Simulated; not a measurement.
W: single-point calculation

System: W (1 atom in the cell).
Method: DFT, r2SCAN, plane waves, PAW, no spin polarisation.

The structure derives from an entry of the Crystallography Open Database. Figures and captions count atoms from 1; the log counts them from 0 in places.

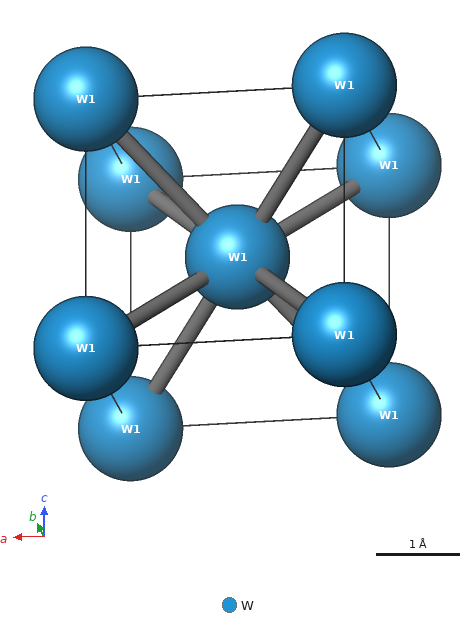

The structure (ball-and-stick view of the cell 2 times as large as that of the calculation, set on its symmetry axes, seen at an oblique angle; atoms are numbered from 1 in the order of the input). Near neighbours in the crystal (not all of them lie inside the picture): W has 8 W at 2.76 Å.

Summary

```csv
quantity,value
outcome,converged
space group (tolerance 0.01 Å),Im-3m (229)
electrons treated,14
free energy,−10396.9276 eV
Fermi energy,22.646 eV
pressure,0.94 GPa
largest force (length of the vector),under 0.001 eV/Å
hardware,"1 thread of Arm Neoverse V2, 24 GiB of memory available, shared host"
wall time,0.73 s
peak memory,0.3 GiB
```

Settings chosen away from the usual ones: kpoints.mp_grid.grid set to [3, 3, 3] (from [8, 8, 8]). These settings are looser than, or depart from, a standard set-up, so the numbers are not reference values for this system. Spin–orbit coupling is left out, which matters for W.

The input
```yaml
crystal:
  lattice:
    - [-1.5959048, 1.5959048, 1.5959048]
    - [1.5959048, -1.5959048, 1.5959048]
    - [1.5959048, 1.5959048, -1.5959048]
  atoms:
    - { symbol: W, position: [0.0, 0.0, 0.0] }
  symmetry: { tolerance: 0.0003 }
kpoints:
  mp_grid: { grid: [3, 3, 3], shift: [0, 0, 0] }
magnetization:
  spin_polarized: false
scf:
  occupations: { method: fermi_dirac }
hamiltonian:
  pseudopotentials: { kind: paw }
  xc: r2scan
basis:
  ecutwfc: 500
output:
  forces: true
  stress: true
  eigenvalues: true
  write_density: true
  write_potential: true
  elf: true
  volumetric_format: npy
```

Command:
```bash
dft run input.yaml --threads 1 --pin off --max-ram 2560MiB --backend cpu --events-out ev --progress --plain --runs-dir out
```

What the program printed
```
Engine: dft, aarch64-unknown-linux-gnu
Pseudopotentials: kind: paw
Pseudopotential: W, paw, valence charge 14, recommended cutoff 500 eV (meta_gga), W.paw
Functional definition: r2SCAN
  parameter k0 = 0.174
  parameter k1 = 0.065
  parameter a1 = 4.9479
  exchange = r2scan_x(k0 = k0, k1 = k1, a1 = a1)
  correlation = r2scan_c
Crystal: 1 atoms, lattice volume = 16.259 Å³
Basis set: ecut = 500 eV, 381 PW (Γ), exchange–correlation on 96×96×96 points (64 copies of the dense FFT grid, shifted against one another)
Bands: 11, of which v1, the nominal top of the filled ones, is band 7 counted from 1 (6 counted from 0)
Symmetry: 48 space group operations
Space group: Im-3m (ITA 229), of the structure as read, at distance tolerance 7.6e-4 Å
k-points: 4 of 27
Non-local potential: W, projectors of the file, l = 0: 3, l = 1: 2, l = 2: 2, l = 3: 1
PAW form: soft (Blöchl's): semilocal exchange-correlation on the pseudo side does not see the compensation charge
PAW frozen core: W, regenerated for the run's functional (the file was generated under x = pbe(κ = 0.804, μ = 0.2195149727645171), c = pbe(β = 0.06672455060314922))
PAW one-centre angular grid: W, 590 points (default); XC on 160 Gauss nodes
Initial density: superposition of atomic densities (neutral atoms: chi_scale 0, normalization atom), corrected by the library's trained network
Initial wavefunctions: pseudopotential atomic-orbital guess
Functional: x = r2scan, c = r2scan; τ floored in thin density (d = 2e-4 eV/Å³)
SCF iter   1: F=—  HF=-10396.909169 eV  |F-HF|=—  |Δ(HF+E_count)|=         —  Δρ=8.43e-3  dr2=5.04e-3  dr2_τ=5.40e-2  ethr=1.77e-3  ⟨swp⟩=5.2  Hψ=259  notcnv=0
preconditioner: auto → none  [insulator: Δε(μ)=2.140 eV  Ē_g=9.370 eV  σ=0.100 eV  W_gap=0.58  n_scr=0 (ndim 8)  ℏωp=22.6 eV  f_vac=0.000  D(μ)=2.16/eV (n_scr^D=42)  ε∞_Penn≈6.8]
SCF iter   2: F=—  HF=-10396.926903 eV  |F-HF|=—  |Δ(HF+E_count)|=   1.77e-2  Δρ=4.81e-3  dr2=1.53e-3  dr2_τ=3.01e-4  ethr=3.60e-5  ⟨swp⟩=2.0  Hψ=96  notcnv=0
SCF iter   3: F=—  HF=-10396.927642 eV  |F-HF|=—  |Δ(HF+E_count)|=   7.39e-4  Δρ=5.00e-4  dr2=1.36e-5  dr2_τ=1.17e-5  ethr=1.09e-5  ⟨swp⟩=2.2  Hψ=71  notcnv=0
SCF iter   4: F=—  HF=-10396.927645 eV  |F-HF|=—  |Δ(HF+E_count)|=   3.22e-6  Δρ=1.33e-4  dr2=8.46e-7  dr2_τ=1.74e-7  ethr=9.70e-8  ⟨swp⟩=2.8  Hψ=69  notcnv=0
iter 5 did not close the SCF: its close was put off for the readings that it lacked (scf_convergence_deferred on its scf_iter line)
SCF iter   5: F=-10396.927645 eV  HF=-10396.927645 eV  |F-HF|=1.30e-9  |Δ(HF+E_count)|=   3.39e-7  Δρ=1.77e-5  dr2=1.74e-8  dr2_τ=1.44e-8  ethr=6.04e-9  ⟨swp⟩=1.0  Hψ=44  notcnv=0
SCF iter   6: F=-10396.927645 eV  HF=-10396.927645 eV  |F-HF|=4.51e-10  |Δ(HF+E_count)|=   2.26e-9  Δρ=4.31e-6  dr2=1.15e-9  dr2_τ=1.29e-10  ethr=1.24e-10  ⟨swp⟩=5.8  Hψ=237  notcnv=0
SCF 1 converged in 6 iterations: F = -10396.927645 eV  dr2 = 1.15e-9
  greatest PAW one-centre occupation: 0.999 electrons in one spin orbital (limit 2), on the W atom at site 0 (counted from 0), in its partial waves of l = 0
```

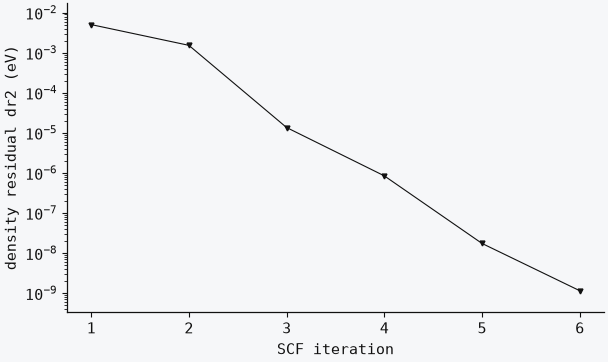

Convergence of the self-consistent field: density residual dr2 against the SCF iteration. The residual falls at every step.

```
SCF converged after 6 iterations
Free energy (F): -10396.927645 eV
Harris-Foulkes:  -10396.927645 eV  (|F-HF|=4.51e-10)
Internal energy: -10396.867269 eV  (E = F + TS)
E sigma→0 (E₀):  -10396.897457 eV
Entropy (-TS):   -0.060376 eV (-60.376 meV/atom)
Fermi energy:    22.645699 eV
--- Per-component energies (eV) ---
  E_band       = -104.974192
  E_kinetic    = 450.062383
  E_local      = -615.578070  (includes V_loc(G=0)·N_el)
  E_nonlocal   = 0.393937
  E_hartree    = 219.627662
  E_xc         = -248.813111
  E_vxc        = -259.409141  (∫ρ·V_xc dr)
  E_paw        = -8592.991448  (= ΣΔE_a)
  E_vpaw       = -133.002247  (= ΣTr[D̂ρ^β])
  E_aug_tail   = -0.000048  (compensation charges beyond the density's cutoff)
  E_vtau       = 13.304091  (kinetic-family band-sum trace: ∫τ·v_τ [+ j·A + Jᵃ·Aᵃ] dr)
  E_ewald      = -1608.980625
  E_core_change = -0.587949  (= ΣΔE_core)
  E_smearing   = -0.060376  (= −TS)
  E_closure    = -0.000000  (closes the sum)
  Σ components = -10396.927645   (vs F -10396.927645, Δ=0.00e0)
--- Forces (eV/Å), atoms counted from 1 ---
  atom   1  W      0.00000000     0.00000000    -0.00000000
  max |Σ_I F_I| component: 8.22e-33 eV/Å
--- Stress (GPa, compression-positive) ---
        0.943415      -0.000000       0.000000
       -0.000000       0.943415       0.000000
       -0.000000       0.000000       0.943415
  P = ⅓ Tr σ = 0.9434 GPa (9.434 kbar)
--- Band table (eV) ---
  k-point 0: bands = ["-54.3210", "-17.2592", "-17.2592", "-17.2592", "11.8499", "20.5517", "20.5517", "20.5517", "24.2661", "24.2661", "36.9186"]
  k-point 1: bands = ["-54.2219", "-18.2199", "-17.5680", "-17.2636", "15.2149", "18.6760", "20.2323", "23.9183", "24.6991", "25.1857", "35.5478"]
  k-point 2: bands = ["-54.1718", "-18.1337", "-18.1337", "-17.4190", "17.3674", "19.0198", "19.0198", "24.7158", "24.7158", "30.2642", "33.1165"]
  k-point 3: bands = ["-54.1419", "-18.0934", "-17.9145", "-17.9145", "17.2242", "17.4163", "22.6793", "22.6793", "24.8171", "25.9675", "37.2678"]
```

File rho_z.tsv
```
# z_ang	rho[e/angstrom^3]
# format = dft-planar-average/11
# lattice	-1.595904800	1.595904800	1.595904800
# lattice	1.595904800	-1.595904800	1.595904800
# lattice	1.595904800	1.595904800	-1.595904800
# sites	1
# site	74	0.000000000	0.000000000	0.000000000
0.000000	1.461997e0
0.115175	1.447854e0
0.230349	1.400140e0
0.345524	1.308653e0
0.460698	1.170290e0
0.575873	9.970288e-1
0.691047	8.134429e-1
0.806222	6.463177e-1
0.921396	5.142585e-1
1.036571	4.233874e-1
1.151745	3.695093e-1
1.266920	3.432824e-1
1.382094	3.357682e-1
1.497269	3.432824e-1
1.612443	3.695093e-1
1.727618	4.233874e-1
1.842792	5.142585e-1
1.957967	6.463177e-1
2.073141	8.134429e-1
2.188316	9.970288e-1
2.303490	1.170290e0
2.418665	1.308653e0
2.533839	1.400140e0
2.649014	1.447854e0
```
